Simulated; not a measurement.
## Geometry relaxation of Cu12C (part 1 of 2)

- system: Cu12C (slab, 13 atoms in the cell)
- method: DFT PBE, scalar-relativistic, plane waves, PAW, PAW set soft_1, no spin polarisation

The structure derives from an entry of the Crystallography Open Database. The input holds or restrains some coordinates. Figures and captions count atoms from 1; the log counts them from 0 in places.

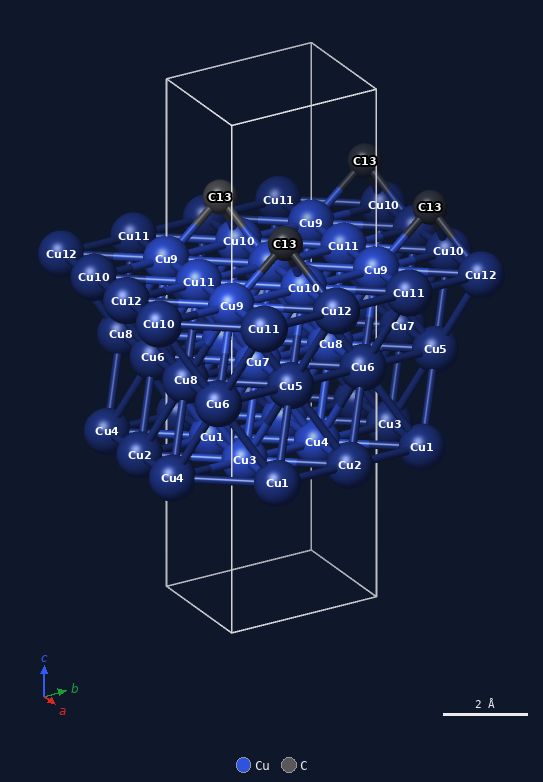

**Figure 1.** The starting structure (ball-and-stick view of the cell of the calculation, with the vacuum cut short, seen slightly off an axis; neighbours outside the cell are drawn fainter; atoms are numbered from 1 in the order of the input). Near neighbours in the crystal (not all of them lie inside the picture): Cu has 9 Cu at 2.54 to 2.57 Å; Cu has 12 Cu at 2.54 to 2.57 Å; Cu has 1 C at 1.74 to 2.29 Å and 9 Cu at 2.54 to 2.57 Å; C has 3 Cu at 1.74 to 2.29 Å.

**Input**
```yaml
crystal:
  lattice:
    - [5.1319544695, 0.0, 0.0]
    - [-2.5659772347, 4.4444029416, 0.0]
    - [0.0, 0.0, 19.6215702048]
  atoms:
    - { symbol: Cu, position: [0.3333333333, 0.1666666667, 0.2038572835] }
    - { symbol: Cu, position: [0.3333333333, 0.6666666667, 0.2038572835] }
    - { symbol: Cu, position: [0.8333333333, 0.1666666667, 0.2038572835] }
    - { symbol: Cu, position: [0.8333333333, 0.6666666667, 0.2038572835] }
    - { symbol: Cu, position: [0.1666666667, 0.3333333333, 0.3088788019] }
    - { symbol: Cu, position: [0.1666666667, 0.8333333333, 0.3088788019] }
    - { symbol: Cu, position: [0.6666666667, 0.3333333333, 0.3088788019] }
    - { symbol: Cu, position: [0.6666666667, 0.8333333333, 0.3088788019] }
    - { symbol: Cu, position: [0.0, 0.0, 0.4139103099] }
    - { symbol: Cu, position: [0.0, 0.5, 0.4139103099] }
    - { symbol: Cu, position: [0.5, 0.0, 0.4139103099] }
    - { symbol: Cu, position: [0.5, 0.5, 0.4139103099] }
    - { symbol: C, position: [0.0833333333, 0.3333333333, 0.4815052787] }
basis:
  ecutwfc: 420
kpoints:
  mp_grid: { grid: [6, 6, 1] }
hamiltonian:
  xc: pbe
  pseudopotentials: { kind: paw, paw: { folder: soft_1 } }
scf:
  occupations: { method: gaussian, width: 0.1 }
output:
  forces: true
  eigenvalues: true
relax:
  adjacent_minimum: "off"
  f_tol: 0.025
  max_steps: 16
  constraints:
    - { sites: [0, 1, 2, 3, 4, 5, 6, 7, 8, 9, 10, 11] }
    - { sites: [12], fix: xy }
efield:
  axis: 3
  dipole_correction: true
  ramp_width: 0.04
```

Run as:
```bash
dft run input.yaml --threads 4 --pin off --max-ram 12288MiB --backend cpu --events-out ev --progress --plain --runs-dir out
```

**Output**
```
Engine: dft, x86_64-unknown-linux-gnu
Pseudopotentials: kind: paw
Pseudopotential: Cu, paw, valence charge 19, recommended cutoff 420 eV (normal), [file]
Pseudopotential: C, paw, valence charge 4, recommended cutoff 420 eV (normal), [file]
Functional definition: PBE
  parameter kappa = 0.804
  parameter beta = 0.06672455060314922
  exchange = pbe_x(kappa = kappa, mu = beta*pi^2/3)
  correlation = pbe_c(beta = beta)
Crystal: 13 atoms, lattice volume = 447.538 Å³
Basis set: ecut = 420 eV, 8735 PW (Γ), exchange–correlation on 72×72×270 points (8 copies of the dense FFT grid, shifted against one another)
Bands: 140, of which v1, the nominal top of the filled ones, is band 116 counted from 1 (115 counted from 0)
Symmetry: 1 space group operations
Space group: P1 (ITA 1), of the structure as read, at distance tolerance 7.6e-5 Å
k-points: 20 of 36 (time reversal used)
Non-local potential: Cu, projectors of the file, l = 0: 3, l = 1: 2, l = 2: 3, l = 3: 1
Non-local potential: C, projectors of the file, l = 0: 2, l = 1: 2, l = 2: 1
PAW form: soft (Blöchl's): semilocal exchange-correlation on the pseudo side does not see the compensation charge
PAW one-centre angular grid: Cu, 590 points (default); XC on 64 Gauss nodes
PAW one-centre angular grid: C, 110 points (default); XC on 64 Gauss nodes
Initial density: superposition of atomic densities (neutral atoms: chi_scale 0, normalization atom)
Initial wavefunctions: pseudopotential atomic-orbital guess
Functional: x = pbe(κ = 0.804, μ = 0.2195149727645171), c = pbe(β = 0.06672455060314922)
SCF iter   1: F=—  HF=-79759.361748 eV  |F-HF|=—  |Δ(HF+E_count)|=         —  Δρ=1.68e-1  dr2=9.83e1  ethr=3.10e-3  p=0.000 e·Å  D=4.71e-5 V/Å  ΔV_dip=-0.00 eV  dr2_dipole=4.64e0  V_vac-E_F(+/−)=4.48/4.48 eV  ⟨swp⟩=7.5  Hψ=11616  notcnv=0  defer=148
efield: sawtooth ramp at fractional position 0.8227 (placed from the atoms, in the widest stretch of the axis that holds none; the zero of the levels goes with the place), width 0.0400; the density the first Hamiltonian is built on has a dipole p = 0.000 e·Å; the dipole correction subtracts the counter field D = 4.71e-5 V/Å, which shifts the + side's vacuum level by -0.00 eV against the − side's; the planar-averaged density in the ramp window peaks in size at 5.5e-5 e/Å³
preconditioner: auto → LDOS  [metal: Δε(μ)=0.014 eV  Ē_g=7.243 eV  σ=0.100 eV  W_gap=0.08  n_scr=92 (ndim 8)  ℏωp=20.5 eV  f_vac=0.609  D(μ)=7.19/eV (n_scr^D=40)  β→1.0]
SCF iter   2: F=—  HF=-79805.424576 eV  |F-HF|=—  |Δ(HF+E_count)|=    4.61e1  Δρ=2.69e-1  dr2=1.98e2  ethr=3.10e-3  p=-0.078 e·Å  D=-3.16e-2 V/Å  ΔV_dip=0.62 eV  dr2_dipole=4.39e0  V_vac-E_F(+/−)=4.56/3.95 eV  ⟨swp⟩=4.0  Hψ=8538  notcnv=0  defer=322  recentre
SCF iter   3: F=—  HF=-79747.852673 eV  |F-HF|=—  |Δ(HF+E_count)|=    5.76e1  Δρ=6.31e-2  dr2=1.79e1  ethr=3.10e-3  p=-0.074 e·Å  D=-2.98e-2 V/Å  ΔV_dip=0.58 eV  dr2_dipole=1.11e0  V_vac-E_F(+/−)=5.31/4.73 eV  ⟨swp⟩=4.0  Hψ=7283  notcnv=0  defer=327
SCF iter   4: F=—  HF=-79746.197414 eV  |F-HF|=—  |Δ(HF+E_count)|=    1.66e0  Δρ=2.94e-2  dr2=2.51e0  ethr=3.10e-3  p=-0.145 e·Å  D=-5.88e-2 V/Å  ΔV_dip=1.15 eV  dr2_dipole=4.53e-3  V_vac-E_F(+/−)=5.65/4.50 eV  ⟨swp⟩=2.0  Hψ=4637  notcnv=0  defer=341
SCF iter   5: F=—  HF=-79745.844412 eV  |F-HF|=—  |Δ(HF+E_count)|=   3.53e-1  Δρ=1.27e-2  dr2=5.51e-1  ethr=1.08e-3  p=-0.136 e·Å  D=-5.49e-2 V/Å  ΔV_dip=1.08 eV  dr2_dipole=2.33e-2  V_vac-E_F(+/−)=5.97/4.90 eV  ⟨swp⟩=2.0  Hψ=4629  notcnv=0  defer=341
SCF iter   6: F=—  HF=-79745.803080 eV  |F-HF|=—  |Δ(HF+E_count)|=   4.13e-2  Δρ=6.95e-3  dr2=1.32e-1  ethr=2.37e-4  p=-0.134 e·Å  D=-5.41e-2 V/Å  ΔV_dip=1.06 eV  dr2_dipole=2.22e-4  V_vac-E_F(+/−)=5.86/4.80 eV  ⟨swp⟩=2.0  Hψ=3891  notcnv=0  defer=341
SCF iter   7: F=—  HF=-79745.793690 eV  |F-HF|=—  |Δ(HF+E_count)|=   9.39e-3  Δρ=2.18e-3  dr2=2.03e-2  ethr=5.69e-5  p=-0.132 e·Å  D=-5.34e-2 V/Å  ΔV_dip=1.05 eV  dr2_dipole=2.54e-3  V_vac-E_F(+/−)=5.84/4.79 eV  ⟨swp⟩=2.0  Hψ=3772  notcnv=0  defer=341
SCF iter   8: F=—  HF=-79745.799038 eV  |F-HF|=—  |Δ(HF+E_count)|=   5.35e-3  Δρ=1.11e-3  dr2=4.44e-3  ethr=8.76e-6  p=-0.135 e·Å  D=-5.45e-2 V/Å  ΔV_dip=1.07 eV  dr2_dipole=8.47e-7  V_vac-E_F(+/−)=5.84/4.78 eV  ⟨swp⟩=2.0  Hψ=3855  notcnv=0  defer=341
SCF iter   9: F=—  HF=-79745.800421 eV  |F-HF|=—  |Δ(HF+E_count)|=   1.38e-3  Δρ=5.87e-4  dr2=1.00e-3  ethr=1.91e-6  p=-0.134 e·Å  D=-5.43e-2 V/Å  ΔV_dip=1.07 eV  dr2_dipole=2.43e-5  V_vac-E_F(+/−)=5.84/4.78 eV  ⟨swp⟩=2.0  Hψ=3923  notcnv=0  defer=341
SCF iter  10: F=—  HF=-79745.800889 eV  |F-HF|=—  |Δ(HF+E_count)|=   4.68e-4  Δρ=2.52e-4  dr2=1.83e-4  ethr=4.33e-7  p=-0.134 e·Å  D=-5.42e-2 V/Å  ΔV_dip=1.06 eV  dr2_dipole=1.06e-5  V_vac-E_F(+/−)=5.84/4.78 eV  ⟨swp⟩=2.0  Hψ=3751  notcnv=0  defer=341
SCF iter  11: F=—  HF=-79745.801000 eV  |F-HF|=—  |Δ(HF+E_count)|=   1.11e-4  Δρ=1.42e-4  dr2=5.15e-5  ethr=7.88e-8  p=-0.134 e·Å  D=-5.43e-2 V/Å  ΔV_dip=1.07 eV  dr2_dipole=2.09e-8  V_vac-E_F(+/−)=5.84/4.77 eV  ⟨swp⟩=2.0  Hψ=3824  notcnv=0  defer=341
SCF iter  12: F=-79745.801030 eV  HF=-79745.801029 eV  |F-HF|=1.54e-6  |Δ(HF+E_count)|=   2.88e-5  Δρ=6.97e-5  dr2=1.39e-5  ethr=6.73e-9  p=-0.134 e·Å  D=-5.43e-2 V/Å  ΔV_dip=1.07 eV  dr2_dipole=1.00e-7  V_vac-E_F(+/−)=5.84/4.77 eV  ⟨swp⟩=16.2  Hψ=15328  notcnv=0
WARN: efield: at this solve's end the planar-averaged density reaches -5.39e-5 e/Å³ inside the ramp window [0.7717, 0.9136] (bound 1e-5 e/Å³); by the running means of the window's planes the mean density over a ramp is at most 1.09e-5 e/Å³, which is held to the bound (the quickstart, § The vacuum guard, A window that rings); the window's nearer edge stands 5.69 Å from this solve's nearest atom along the axis. Its work functions, free energy, forces, stress, dipole, levels and responses can be off, and this figure does not tell by how much. A short vacuum, a low `basis.ecutwfc` or `basis.ecutrho_ratio` and negative occupations (`scf.occupations.method`) can put density there. See the manual's quickstart, § The vacuum guard
SCF 1 converged in 12 iterations: F = -79745.801030 eV  dr2 = 1.39e-5
  greatest PAW one-centre occupation: 1.000 electrons in one spin orbital (limit 2), on the Cu atom at site 10 (counted from 0), in its partial waves of l = 0
relax step   1: F+E_penalty+E_count = -79745.80103018 eV  Δ(F+E_penalty+E_count) = +0.000e0 eV  max|allowed force component| = 8.167e-1 eV/Å  Δτ_max = 0.0000 Å  (12 SCF iters, dr2 threshold 1.56e-5 eV, accepted)
Initial density: handed on by an earlier stage of this run
Initial wavefunctions: those handed on with the density
iter 1 solved again at ethr=2.45e-6 eV; its pass at ethr=3.10e-3 eV (dr2=5.69e-3 eV) is discarded
SCF iter   1: F=—  HF=-79745.814808 eV  |F-HF|=—  |Δ(HF+E_count)|=         —  Δρ=9.43e-4  dr2=5.71e-3  ethr=2.45e-6  p=-0.134 e·Å  D=-5.43e-2 V/Å  ΔV_dip=1.07 eV  dr2_dipole=3.13e-4  V_vac-E_F(+/−)=5.84/4.78 eV  ⟨swp⟩=2.0  Hψ=7926  notcnv=0  defer=288
efield: sawtooth ramp at fractional position 0.8227 (handed on by an earlier solve), width 0.0400; the density the first Hamiltonian is built on has a dipole p = -0.134 e·Å; the dipole correction subtracts the counter field D = -5.43e-2 V/Å, which shifts the + side's vacuum level by +1.07 eV against the − side's; the planar-averaged density in the ramp window peaks in size at 5.3e-5 e/Å³
preconditioner: auto → LDOS  [insulator: Δε(μ)=0.230 eV  Ē_g=8.237 eV  σ=0.100 eV  W_gap=0.84  n_scr=92 (ndim 8)  ℏωp=20.5 eV  f_vac=0.611  D(μ)=1.54/eV (n_scr^D=4)  ε∞_Penn≈7.2  β→1.0]
SCF iter   2: F=—  HF=-79745.815749 eV  |F-HF|=—  |Δ(HF+E_count)|=   9.41e-4  Δρ=1.64e-3  dr2=1.56e-2  ethr=2.45e-6  p=-0.133 e·Å  D=-5.37e-2 V/Å  ΔV_dip=1.05 eV  dr2_dipole=1.39e-3  V_vac-E_F(+/−)=5.83/4.78 eV  ⟨swp⟩=2.6  Hψ=4825  notcnv=0  defer=288
SCF iter   3: F=—  HF=-79745.814417 eV  |F-HF|=—  |Δ(HF+E_count)|=   1.33e-3  Δρ=8.18e-4  dr2=2.17e-3  ethr=2.45e-6  p=-0.129 e·Å  D=-5.23e-2 V/Å  ΔV_dip=1.03 eV  dr2_dipole=1.47e-4  V_vac-E_F(+/−)=5.81/4.78 eV  ⟨swp⟩=2.0  Hψ=4784  notcnv=0  defer=288
SCF iter   4: F=—  HF=-79745.814090 eV  |F-HF|=—  |Δ(HF+E_count)|=   3.27e-4  Δρ=1.72e-4  dr2=1.63e-4  ethr=9.34e-7  p=-0.131 e·Å  D=-5.30e-2 V/Å  ΔV_dip=1.04 eV  dr2_dipole=5.63e-6  V_vac-E_F(+/−)=5.82/4.78 eV  ⟨swp⟩=2.2  Hψ=4532  notcnv=0  defer=288
SCF iter   5: F=-79745.814053 eV  HF=-79745.814070 eV  |F-HF|=1.62e-5  |Δ(HF+E_count)|=   2.01e-5  Δρ=7.56e-5  dr2=1.80e-5  ethr=1.80e-8  p=-0.131 e·Å  D=-5.32e-2 V/Å  ΔV_dip=1.04 eV  dr2_dipole=3.27e-7  V_vac-E_F(+/−)=5.82/4.78 eV  ⟨swp⟩=10.3  Hψ=13825  notcnv=0
WARN: efield: at this solve's end the planar-averaged density reaches -5.38e-5 e/Å³ inside the ramp window [0.7717, 0.9136] (bound 1e-5 e/Å³); by the running means of the window's planes the mean density over a ramp is at most 1.09e-5 e/Å³, which is held to the bound (the quickstart, § The vacuum guard, A window that rings); the window's nearer edge stands 5.69 Å from this solve's nearest atom along the axis. Its work functions, free energy, forces, stress, dipole, levels and responses can be off, and this figure does not tell by how much. A short vacuum, a low `basis.ecutwfc` or `basis.ecutrho_ratio` and negative occupations (`scf.occupations.method`) can put density there. See the manual's quickstart, § The vacuum guard
SCF 2 converged in 5 iterations: F = -79745.814053 eV  dr2 = 1.80e-5
relax step   2: F+E_penalty+E_count = -79745.81405335 eV  Δ(F+E_penalty+E_count) = -1.302e-2 eV  max|allowed force component| = 5.468e-1 eV/Å  Δτ_max = 0.0191 Å  (5 SCF iters, dr2 threshold 4.17e-5 eV, accepted)
SCF iter   1: F=—  HF=-79745.826996 eV  |F-HF|=—  |Δ(HF+E_count)|=         —  Δρ=1.86e-3  dr2=2.06e-2  ethr=9.62e-5  p=-0.131 e·Å  D=-5.32e-2 V/Å  ΔV_dip=1.04 eV  dr2_dipole=6.91e-4  V_vac-E_F(+/−)=5.82/4.78 eV  ⟨swp⟩=2.0  Hψ=4880  notcnv=0  defer=338
efield: sawtooth ramp at fractional position 0.8227 (handed on by an earlier solve), width 0.0400; the density the first Hamiltonian is built on has a dipole p = -0.131 e·Å; the dipole correction subtracts the counter field D = -5.32e-2 V/Å, which shifts the + side's vacuum level by +1.04 eV against the − side's; the planar-averaged density in the ramp window peaks in size at 5.4e-5 e/Å³
preconditioner: auto → LDOS  [insulator: Δε(μ)=0.246 eV  Ē_g=8.259 eV  σ=0.100 eV  W_gap=0.85  n_scr=92 (ndim 8)  ℏωp=20.5 eV  f_vac=0.612  D(μ)=1.54/eV (n_scr^D=4)  ε∞_Penn≈7.1  β→1.0]
SCF iter   2: F=—  HF=-79745.830386 eV  |F-HF|=—  |Δ(HF+E_count)|=   3.39e-3  Δρ=3.19e-3  dr2=5.21e-2  ethr=8.86e-6  p=-0.126 e·Å  D=-5.11e-2 V/Å  ΔV_dip=1.00 eV  dr2_dipole=2.63e-3  V_vac-E_F(+/−)=5.80/4.80 eV  ⟨swp⟩=2.9  Hψ=5780  notcnv=0  defer=333
SCF iter   3: F=—  HF=-79745.825443 eV  |F-HF|=—  |Δ(HF+E_count)|=   4.94e-3  Δρ=1.72e-3  dr2=8.94e-3  ethr=8.86e-6  p=-0.122 e·Å  D=-4.93e-2 V/Å  ΔV_dip=0.97 eV  dr2_dipole=2.60e-4  V_vac-E_F(+/−)=5.76/4.79 eV  ⟨swp⟩=2.1  Hψ=4792  notcnv=0  defer=333
SCF iter   4: F=—  HF=-79745.823973 eV  |F-HF|=—  |Δ(HF+E_count)|=   1.47e-3  Δρ=3.28e-4  dr2=6.26e-4  ethr=3.85e-6  p=-0.125 e·Å  D=-5.05e-2 V/Å  ΔV_dip=0.99 eV  dr2_dipole=2.81e-5  V_vac-E_F(+/−)=5.78/4.79 eV  ⟨swp⟩=2.3  Hψ=4541  notcnv=0  defer=333
SCF iter   5: F=—  HF=-79745.823886 eV  |F-HF|=—  |Δ(HF+E_count)|=   8.62e-5  Δρ=1.45e-4  dr2=6.83e-5  ethr=2.70e-7  p=-0.126 e·Å  D=-5.08e-2 V/Å  ΔV_dip=1.00 eV  dr2_dipole=4.03e-7  V_vac-E_F(+/−)=5.79/4.79 eV  ⟨swp⟩=2.6  Hψ=3810  notcnv=0  defer=333
SCF iter   6: F=-79745.823879 eV  HF=-79745.823882 eV  |F-HF|=2.72e-6  |Δ(HF+E_count)|=   4.80e-6  Δρ=4.59e-5  dr2=6.68e-6  ethr=8.05e-9  p=-0.126 e·Å  D=-5.08e-2 V/Å  ΔV_dip=1.00 eV  dr2_dipole=4.52e-7  V_vac-E_F(+/−)=5.79/4.79 eV  ⟨swp⟩=13.7  Hψ=13264  notcnv=0
WARN: efield: at this solve's end the planar-averaged density reaches -5.38e-5 e/Å³ inside the ramp window [0.7717, 0.9136] (bound 1e-5 e/Å³); by the running means of the window's planes the mean density over a ramp is at most 1.09e-5 e/Å³, which is held to the bound (the quickstart, § The vacuum guard, A window that rings); the window's nearer edge stands 5.69 Å from this solve's nearest atom along the axis. Its work functions, free energy, forces, stress, dipole, levels and responses can be off, and this figure does not tell by how much. A short vacuum, a low `basis.ecutwfc` or `basis.ecutrho_ratio` and negative occupations (`scf.occupations.method`) can put density there. See the manual's quickstart, § The vacuum guard
SCF 3 converged in 6 iterations: F = -79745.823879 eV  dr2 = 6.68e-6
relax step   3: F+E_penalty+E_count = -79745.82387890 eV  Δ(F+E_penalty+E_count) = -9.826e-3 eV  max|allowed force component| = 3.764e-2 eV/Å  Δτ_max = 0.0377 Å  (6 SCF iters, dr2 threshold 1.87e-5 eV, accepted)
SCF iter   1: F=—  HF=-79745.824027 eV  |F-HF|=—  |Δ(HF+E_count)|=         —  Δρ=1.18e-4  dr2=9.02e-5  ethr=3.37e-7  p=-0.126 e·Å  D=-5.08e-2 V/Å  ΔV_dip=1.00 eV  dr2_dipole=4.58e-6  V_vac-E_F(+/−)=5.78/4.79 eV  ⟨swp⟩=2.0  Hψ=4745  notcnv=0
efield: sawtooth ramp at fractional position 0.8227 (handed on by an earlier solve), width 0.0400; the density the first Hamiltonian is built on has a dipole p = -0.126 e·Å; the dipole correction subtracts the counter field D = -5.08e-2 V/Å, which shifts the + side's vacuum level by +1.00 eV against the − side's; the planar-averaged density in the ramp window peaks in size at 5.4e-5 e/Å³
preconditioner: auto → LDOS  [insulator: Δε(μ)=0.253 eV  Ē_g=8.259 eV  σ=0.100 eV  W_gap=0.85  n_scr=92 (ndim 8)  ℏωp=20.5 eV  f_vac=0.612  D(μ)=1.52/eV (n_scr^D=4)  ε∞_Penn≈7.1  β→1.0]
SCF iter   2: F=—  HF=-79745.823958 eV  |F-HF|=—  |Δ(HF+E_count)|=   6.94e-5  Δρ=2.39e-4  dr2=3.08e-4  ethr=3.89e-8  p=-0.126 e·Å  D=-5.09e-2 V/Å  ΔV_dip=1.00 eV  dr2_dipole=2.90e-5  V_vac-E_F(+/−)=5.79/4.79 eV  ⟨swp⟩=2.5  Hψ=5583  notcnv=0  defer=11
SCF iter   3: F=—  HF=-79745.823946 eV  |F-HF|=—  |Δ(HF+E_count)|=   1.23e-5  Δρ=2.04e-4  dr2=1.30e-4  ethr=3.89e-8  p=-0.126 e·Å  D=-5.10e-2 V/Å  ΔV_dip=1.00 eV  dr2_dipole=2.73e-6  V_vac-E_F(+/−)=5.79/4.79 eV  ⟨swp⟩=2.0  Hψ=4687  notcnv=0  defer=11
SCF iter   4: F=—  HF=-79745.823928 eV  |F-HF|=—  |Δ(HF+E_count)|=   1.80e-5  Δρ=2.25e-5  dr2=3.78e-6  ethr=3.89e-8  p=-0.126 e·Å  D=-5.10e-2 V/Å  ΔV_dip=1.00 eV  dr2_dipole=7.94e-7  V_vac-E_F(+/−)=5.79/4.79 eV  ⟨swp⟩=2.0  Hψ=4247  notcnv=0  defer=11
SCF iter   5: F=—  HF=-79745.823927 eV  |F-HF|=—  |Δ(HF+E_count)|=   5.80e-7  Δρ=8.40e-6  dr2=2.69e-7  ethr=1.63e-9  p=-0.126 e·Å  D=-5.09e-2 V/Å  ΔV_dip=1.00 eV  dr2_dipole=5.02e-10  V_vac-E_F(+/−)=5.79/4.79 eV  ⟨swp⟩=2.0  Hψ=3804  notcnv=0  defer=11
SCF iter   6: F=-79745.823927 eV  HF=-79745.823927 eV  |F-HF|=6.16e-8  |Δ(HF+E_count)|=   3.32e-8  Δρ=2.60e-6  dr2=2.43e-8  ethr=4.31e-11  p=-0.126 e·Å  D=-5.09e-2 V/Å  ΔV_dip=1.00 eV  dr2_dipole=1.79e-9  V_vac-E_F(+/−)=5.79/4.79 eV  ⟨swp⟩=9.8  Hψ=11241  notcnv=0
WARN: efield: at this solve's end the planar-averaged density reaches -5.38e-5 e/Å³ inside the ramp window [0.7717, 0.9136] (bound 1e-5 e/Å³); by the running means of the window's planes the mean density over a ramp is at most 1.09e-5 e/Å³, which is held to the bound (the quickstart, § The vacuum guard, A window that rings); the window's nearer edge stands 5.69 Å from this solve's nearest atom along the axis. Its work functions, free energy, forces, stress, dipole, levels and responses can be off, and this figure does not tell by how much. A short vacuum, a low `basis.ecutwfc` or `basis.ecutrho_ratio` and negative occupations (`scf.occupations.method`) can put density there. See the manual's quickstart, § The vacuum guard
SCF 4 converged in 6 iterations: F = -79745.823927 eV  dr2 = 2.43e-8
relax step   4: F+E_penalty+E_count = -79745.82392723 eV  Δ(F+E_penalty+E_count) = -4.833e-5 eV  max|allowed force component| = 8.122e-4 eV/Å  Δτ_max = 0.0023 Å  (6 SCF iters, accepted)
```

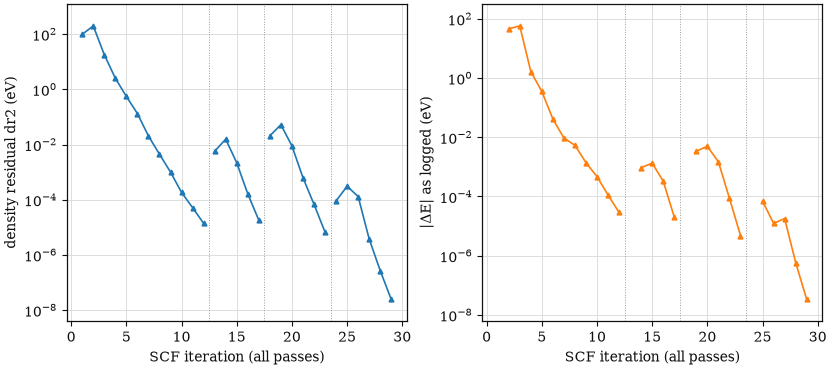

**Figure 2.** Convergence of the self-consistent field: density residual dr2 and size of the energy change against the SCF iteration. The dotted lines part the SCF passes of the relaxation: geometry steps, rejected trials and re-solves on a re-selected basis. The passes take 12, 5, 6 and 6 iterations.

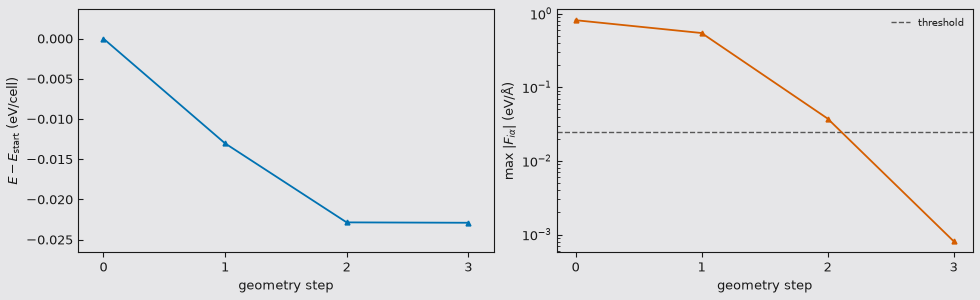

**Figure 3.** Progress of the restrained relaxation, step by step (the first geometry is step 0 here and step 1 in the log).

Timing: the PBE relaxation behind this (13 atoms in its input) took 2 min of wall time on 4 threads of Intel Xeon Platinum 8259CL (Skylake/Cascade Lake), with a peak memory of 2 GiB. The host was shared with other jobs. The program was a development build.
